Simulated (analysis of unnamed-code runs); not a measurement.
# Polaron hop: hole on O in Na₂MoO₄

In Na₂MoO₄ (Fd3̄m) one electron was removed, and the hole traps itself on an O atom with the lattice distorted round it. The picture follows the energy (PBEsol+U, 56 atoms) while all atoms move in a straight line from the structure with the hole on one atom to that with it on another, 2.9 Å away, keeping the lowest state found at each point.

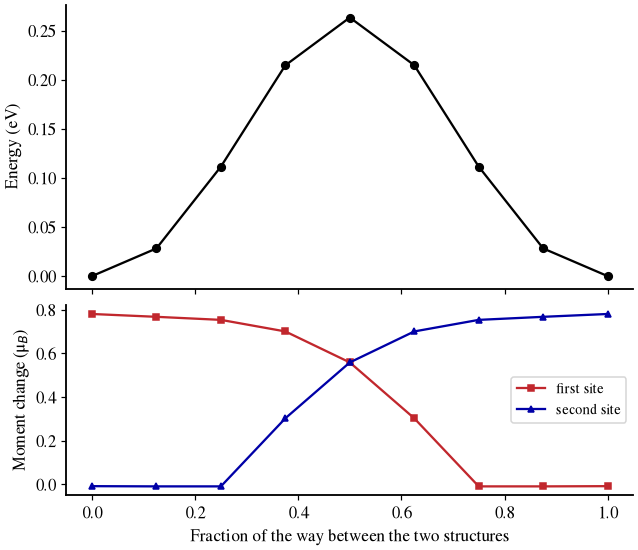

The energy rises to 0.26 eV halfway, and both ends are alike. At the start the hole sits on the first O atom, whose moment differs from that in the host by 0.78 μB; at the end it sits on the second. At the top both atoms share it (0.56 and 0.56 μB). The straight line between the structures isn't the lowest path, and only a few of its points were run, so this is a rough figure for the barrier. Both the trapping and the barrier depend on the U that was chosen.

Values given without a source come from calculations.

Wall times in the study that this comes from, which may hold more runs than are used here (Na2MoO4, 56 atoms, k-mesh 1×1×1, cutoff 420 eV), all on 8 threads of Arm Neoverse V2, shared host:

| run | level | charge | runs | wall time |
| --- | --- | --- | --- | --- |
| relaxation of atoms | PBEsol+U | 0 | 1 | 12 s |
| relaxation of atoms | PBEsol+U, spin-polarised | +1 | 2 | 32 to 33 s each |
| SCF, from a saved state | PBEsol+U, spin-polarised | +1 | 10 | 15 s to 2.4 min each |
| SCF | PBEsol+U, spin-polarised | +1 | 1 | 12 s |

Each time is that of one step. Some steps read the files of earlier runs, which need not all be listed here.
